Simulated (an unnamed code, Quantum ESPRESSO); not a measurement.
**Quantum ESPRESSO and the unnamed code on the carriers of KBr**

Wanted: the same band-edge quantities of KBr from two programs at one cell.

Method: DFT LDA, scalar-relativistic, plane waves, GBRV ultrasoft pseudopotentials, in the first sound run; inputs show where later runs differ, in Quantum ESPRESSO 7.5 and the unnamed code.

### Step 1. Starting point

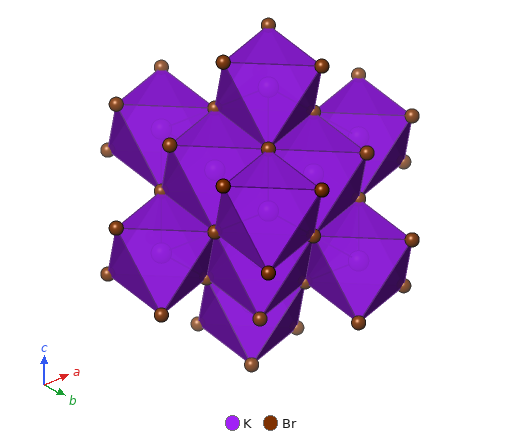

Start, viewed from a free direction; potassium purple, bromine brown. This picture shows the conventional cell, with its axes. Some periodic images of atoms are drawn too.

### Step 2. Ground state, Quantum ESPRESSO

The self-consistent density of the unstrained cell, on which its band runs build.

Input file scf.in:

```
&CONTROL
  calculation = 'scf'
  prefix      = 'x'
  outdir      = './tmp'
  pseudo_dir  = './pseudo'
  tprnfor     = .true.
  tstress     = .true.
/
&SYSTEM
  ibrav       = 0
  nat         = 2
  ntyp        = 2
  ecutwfc     = 40.0
  ecutrho     = 240.0
  occupations = 'fixed'
  nbnd        = 10
/
&ELECTRONS
  conv_thr         = 1.0d-12
  mixing_beta      = 0.7
  electron_maxstep = 100
/
ATOMIC_SPECIES
 K      39.0983  K.upf
 Br     79.9040  Br.upf
CELL_PARAMETERS angstrom
     0.000000000    3.169916673    3.169916673
     3.169916673    0.000000000    3.169916673
     3.169916673    3.169916673    0.000000000
ATOMIC_POSITIONS crystal
 K      0.000000000   0.000000000   0.000000000
 Br     0.500000000   0.500000000   0.500000000
K_POINTS automatic
 6 6 6 0 0 0
```

Run with:

```sh
$ OMP_NUM_THREADS=1 mpirun -n 4 pw.x -nk 4 -in scf.in > scf.out
```

What it wrote:

```text
Program PWSCF v.7.5

     This program is part of the open-source Quantum ESPRESSO suite
     for quantum simulation of materials; please cite
         "P. Giannozzi et al., J. Phys.:Condens. Matter 21 395502 (2009);
         "P. Giannozzi et al., J. Phys.:Condens. Matter 29 465901 (2017);
         "P. Giannozzi et al., J. Chem. Phys. 152 154105 (2020);
     in publications or presentations arising from this work. More details at

     Message from routine setup:
     using ibrav=0 with symmetry is DISCOURAGED, use correct ibrav instead

     G-vector sticks info
     --------------------
     sticks:   dense  smooth     PW     G-vecs:    dense   smooth      PW
     Sum        1189     793    241                26933    14649    2445

     Using Slab Decomposition

     bravais-lattice index     =            0
     lattice parameter (alat)  =       8.4715  a.u.
     unit-cell volume          =     429.9027 (a.u.)^3
     number of atoms/cell      =            2
     number of atomic types    =            2
     number of electrons       =        16.00
     number of Kohn-Sham states=           10
     kinetic-energy cutoff     =      40.0000  Ry
     charge density cutoff     =     240.0000  Ry
     scf convergence threshold =      1.0E-12
     mixing beta               =       0.7000
     number of iterations used =            8  plain     mixing
     Exchange-correlation=  SLA  PZ   NOGX NOGC
                           (   1   1   0   0   0   0   0)

     celldm(1)=   8.471527  celldm(2)=   0.000000  celldm(3)=   0.000000
     celldm(4)=   0.000000  celldm(5)=   0.000000  celldm(6)=   0.000000

     crystal axes: (cart. coord. in units of alat)
               a(1) = (   0.000000   0.707107   0.707107 )
               a(2) = (   0.707107   0.000000   0.707107 )
               a(3) = (   0.707107   0.707107   0.000000 )

     reciprocal axes: (cart. coord. in units 2 pi/alat)
               b(1) = ( -0.707107  0.707107  0.707107 )
               b(2) = (  0.707107 -0.707107  0.707107 )
               b(3) = (  0.707107  0.707107 -0.707107 )

     PseudoPot. # 1 for K  read from file:
     ./pseudo/K.upf
     Pseudo is Ultrasoft + core correction, Zval =  9.0
     Using radial grid of  841 points,  6 beta functions with:
                l(1) =   0
                l(2) =   0
                l(3) =   1
                l(4) =   1
                l(5) =   2
                l(6) =   2
     Q(r) pseudized with  6 coefficients,  rinner =    1.500   1.500   1.500
                                                       1.500   1.500

     PseudoPot. # 2 for Br read from file:
     ./pseudo/Br.upf
     Pseudo is Ultrasoft + core correction, Zval =  7.0
     Using radial grid of  879 points,  6 beta functions with:
                l(1) =   0
                l(2) =   0
                l(3) =   1
                l(4) =   1
                l(5) =   2
                l(6) =   2
     Q(r) pseudized with  8 coefficients,  rinner =    1.100   1.100   1.100
                                                       1.100   1.100

     atomic species   valence    mass     pseudopotential
     K                 9.00    39.09830     K ( 1.00)
     Br                7.00    79.90400     Br( 1.00)

     48 Sym. Ops., with inversion, found

   Cartesian axes

     site n.     atom                  positions (alat units)
         1        K      tau(   1) = (   0.0000000   0.0000000   0.0000000  )
         2        Br     tau(   2) = (   0.7071068   0.7071068   0.7071068  )

     number of k points=    16
                       cart. coord. in units 2pi/alat
        k(    1) = (   0.0000000   0.0000000   0.0000000), wk =   0.0092593
        k(    2) = (   0.1178511   0.1178511  -0.1178511), wk =   0.0740741
        k(    3) = (   0.2357023   0.2357023  -0.2357023), wk =   0.0740741
        k(    4) = (  -0.3535534  -0.3535534   0.3535534), wk =   0.0370370
        k(    5) = (   0.2357023   0.0000000  -0.0000000), wk =   0.0555556
        k(    6) = (   0.3535534   0.1178511  -0.1178511), wk =   0.2222222
        k(    7) = (  -0.2357023  -0.4714045   0.4714045), wk =   0.2222222
        k(    8) = (  -0.1178511  -0.3535534   0.3535534), wk =   0.2222222
        k(    9) = (   0.0000000  -0.2357023   0.2357023), wk =   0.1111111
        k(   10) = (   0.4714045   0.0000000  -0.0000000), wk =   0.0555556
        k(   11) = (  -0.1178511  -0.5892557   0.5892557), wk =   0.2222222
        k(   12) = (  -0.0000000  -0.4714045   0.4714045), wk =   0.1111111
        k(   13) = (  -0.7071068   0.0000000   0.0000000), wk =   0.0277778
        k(   14) = (  -0.2357023  -0.4714045   0.7071068), wk =   0.2222222
        k(   15) = (  -0.1178511  -0.3535534   0.5892557), wk =   0.2222222
        k(   16) = (  -0.7071068   0.2357023   0.0000000), wk =   0.1111111

     Dense  grid:    26933 G-vectors     FFT dimensions: (  45,  45,  45)

     Smooth grid:    14649 G-vectors     FFT dimensions: (  36,  36,  36)

     Check: negative core charge=   -0.000001

     Initial potential from superposition of free atoms

     starting charge      15.4972, renormalised to      16.0000
     Starting wfcs are   12 randomized atomic wfcs

     per-process dynamical memory:    41.5 Mb

     Self-consistent Calculation

     iteration #  1     ecut=    40.00 Ry     beta= 0.70
     Davidson diagonalization with overlap
     ethr =  1.00E-02,  avg # of iterations =  5.5

     Threshold (ethr) on eigenvalues was too large:
     Diagonalizing with lowered threshold

     Davidson diagonalization with overlap
     ethr =  5.95E-04,  avg # of iterations =  3.6

     total energy              =    -103.74946746 Ry
     estimated scf accuracy    <       0.08528030 Ry

     iteration #  2     ecut=    40.00 Ry     beta= 0.70
     Davidson diagonalization with overlap
     ethr =  5.33E-04,  avg # of iterations =  2.6

     total energy              =    -103.77713779 Ry
     estimated scf accuracy    <       0.00921524 Ry

     iteration #  3     ecut=    40.00 Ry     beta= 0.70
     Davidson diagonalization with overlap
     ethr =  5.76E-05,  avg # of iterations =  8.6

     total energy              =    -103.77996686 Ry
     estimated scf accuracy    <       0.00056134 Ry

     iteration #  4     ecut=    40.00 Ry     beta= 0.70
     Davidson diagonalization with overlap
     ethr =  3.51E-06,  avg # of iterations =  7.1

     total energy              =    -103.78043301 Ry
     estimated scf accuracy    <       0.00013734 Ry

     iteration #  5     ecut=    40.00 Ry     beta= 0.70
     Davidson diagonalization with overlap
     ethr =  8.58E-07,  avg # of iterations =  2.6

     total energy              =    -103.78045132 Ry
     estimated scf accuracy    <       0.00000785 Ry

     iteration #  6     ecut=    40.00 Ry     beta= 0.70
     Davidson diagonalization with overlap
     ethr =  4.90E-08,  avg # of iterations =  5.7

     total energy              =    -103.78045824 Ry
     estimated scf accuracy    <       0.00000976 Ry

     iteration #  7     ecut=    40.00 Ry     beta= 0.70
     Davidson diagonalization with overlap
     ethr =  4.90E-08,  avg # of iterations =  3.0

     total energy              =    -103.78046086 Ry
     estimated scf accuracy    <       0.00000010 Ry

     iteration #  8     ecut=    40.00 Ry     beta= 0.70
     Davidson diagonalization with overlap
     ethr =  6.23E-10,  avg # of iterations =  6.4

     total energy              =    -103.78046105 Ry
     estimated scf accuracy    <       0.00000005 Ry

     iteration #  9     ecut=    40.00 Ry     beta= 0.70
     Davidson diagonalization with overlap
     ethr =  3.31E-10,  avg # of iterations =  2.0

     total energy              =    -103.78046105 Ry
     estimated scf accuracy    <       0.00000001 Ry

     iteration # 10     ecut=    40.00 Ry     beta= 0.70
     Davidson diagonalization with overlap
     ethr =  6.83E-11,  avg # of iterations =  4.2

     total energy              =    -103.78046106 Ry
     estimated scf accuracy    <          2.2E-09 Ry

     iteration # 11     ecut=    40.00 Ry     beta= 0.70
     Davidson diagonalization with overlap
     ethr =  1.37E-11,  avg # of iterations =  3.5

     total energy              =    -103.78046106 Ry
     estimated scf accuracy    <          5.6E-10 Ry

     iteration # 12     ecut=    40.00 Ry     beta= 0.70
     Davidson diagonalization with overlap
     ethr =  3.47E-12,  avg # of iterations =  3.2

     total energy              =    -103.78046106 Ry
     estimated scf accuracy    <          2.4E-11 Ry

     iteration # 13     ecut=    40.00 Ry     beta= 0.70
     Davidson diagonalization with overlap
     ethr =  1.53E-13,  avg # of iterations =  6.9

     End of self-consistent calculation

          k = 0.0000 0.0000 0.0000 (  1837 PWs)   bands (ev):

   -25.5347 -10.8291  -9.2125  -9.2125  -9.2125   1.7009   1.7009   1.7009
     6.0642   9.0525

          k = 0.1179 0.1179-0.1179 (  1868 PWs)   bands (ev):

   -25.5317 -10.8854  -9.2153  -9.2153  -9.1321   1.2157   1.5734   1.5734
     6.8242   8.9243

          k = 0.2357 0.2357-0.2357 (  1853 PWs)   bands (ev):

   -25.5257 -10.9853  -9.2191  -9.2191  -8.9808   0.4849   1.3394   1.3394
     7.8861   9.4294

          k =-0.3536-0.3536 0.3536 (  1850 PWs)   bands (ev):

   -25.5227 -11.0304  -9.2214  -9.2214  -8.9087   0.1837   1.2310   1.2310
     8.1963  10.0677

          k = 0.2357 0.0000-0.0000 (  1840 PWs)   bands (ev):

   -25.5307 -10.8783  -9.2282  -9.2282  -9.1207   1.0863   1.5915   1.5915
     6.9686   8.3362

          k = 0.3536 0.1179-0.1179 (  1843 PWs)   bands (ev):

   -25.5258 -10.9171  -9.2383  -9.2355  -9.0630   0.6654   1.3593   1.4305
     7.8866   8.3603

          k =-0.2357-0.4714 0.4714 (  1831 PWs)   bands (ev):

   -25.5218 -10.9587  -9.2520  -9.2349  -8.9964   0.3903   1.1470   1.2634
     8.3392   9.5449

          k =-0.1179-0.3536 0.3536 (  1837 PWs)   bands (ev):

   -25.5228 -10.9645  -9.2642  -9.2214  -8.9822   0.4241   1.2099   1.2462
     8.4307   9.4184

          k = 0.0000-0.2357 0.2357 (  1841 PWs)   bands (ev):

   -25.5277 -10.9298  -9.2460  -9.2114  -9.0472   0.7827   1.3952   1.4508
     7.6875   8.7180

          k = 0.4714 0.0000-0.0000 (  1832 PWs)   bands (ev):

   -25.5230 -10.8203  -9.2599  -9.2599  -9.1918   0.6616   1.4248   1.4248
     7.4304   8.3564

          k =-0.1179-0.5893 0.5893 (  1839 PWs)   bands (ev):

   -25.5202 -10.7932  -9.3210  -9.2626  -9.1861   0.7058   1.1622   1.3289
     7.5997   9.3223

          k =-0.0000-0.4714 0.4714 (  1842 PWs)   bands (ev):

   -25.5200 -10.8700  -9.3279  -9.2433  -9.0721   0.6768   0.9507   1.2413
     8.4807   9.7347

          k =-0.7071 0.0000 0.0000 (  1804 PWs)   bands (ev):

   -25.5193 -10.6936  -9.3748  -9.2756  -9.2756   0.7228   1.3620   1.3620
     7.0917   9.0133

          k =-0.2357-0.4714 0.7071 (  1835 PWs)   bands (ev):

   -25.5220 -10.8872  -9.2825  -9.2507  -9.0723   0.5948   1.2350   1.2394
     8.2437   8.8988

          k =-0.1179-0.3536 0.5893 (  1828 PWs)   bands (ev):

   -25.5200 -10.8700  -9.2998  -9.2777  -9.0649   0.6490   1.0390   1.1794
     8.7781   9.1562

          k =-0.7071 0.2357 0.0000 (  1824 PWs)   bands (ev):

   -25.5192 -10.7807  -9.3500  -9.3008  -9.1406   0.8413   1.0780   1.1516
     7.9701   9.8045

     highest occupied, lowest unoccupied level (ev):     1.7009    6.0642

!    total energy              =    -103.78046106 Ry
     estimated scf accuracy    <          3.5E-13 Ry

     The total energy is the sum of the following terms:
     one-electron contribution =     -25.79388688 Ry
     hartree contribution      =      18.04778077 Ry
     xc contribution           =     -34.82360145 Ry
     ewald contribution        =     -61.21075350 Ry

     convergence has been achieved in  13 iterations

     Forces acting on atoms (cartesian axes, Ry/au):

     atom    1 type  1   force =     0.00000000    0.00000000   -0.00000000
     atom    2 type  2   force =    -0.00000000    0.00000000    0.00000000

     Total force =     0.000000     Total SCF correction =     0.000000

     Computing stress (Cartesian axis) and pressure

          total   stress  (Ry/bohr**3)                   (kbar)     P=       -3.54
  -0.00002406   0.00000000   0.00000000           -3.54        0.00        0.00
   0.00000000  -0.00002406   0.00000000            0.00       -3.54        0.00
   0.00000000   0.00000000  -0.00002406            0.00        0.00       -3.54

     Writing all to output data dir ./tmp/x.save/ :
     XML data file, charge density, pseudopotentials, collected wavefunctions

   JOB DONE.
```

It took 5 s on 4 MPI ranks of Arm Neoverse V1, shared host; peak memory 0.08 GiB; 20 s of CPU time.

This step gave:

```yaml
free_energy: -1412.0051 eV
energy_per_atom: -706.0026 eV
volume_per_atom: 31.85 Å³
pressure: -0.3540 GPa
gap_on_the_ground_state_mesh: 4.363 eV
```

At this level the gap is 4.36 eV on the k-mesh of the self-consistent run, which can miss the band edges.

(Part 1 of 4 ends here.)

[Launcher and loader lines and one remark on files are left out of these logs.]

[Logs are printed without paths, hosts, clocks, repeated set-up lines and the standing remarks that a program may print on its own settings, such as how far it seeks lower states.]

[Hosts, paths, dates, database ids (printed as entryN), source tags and the programs' standing remarks are cut or masked in the printed files.]
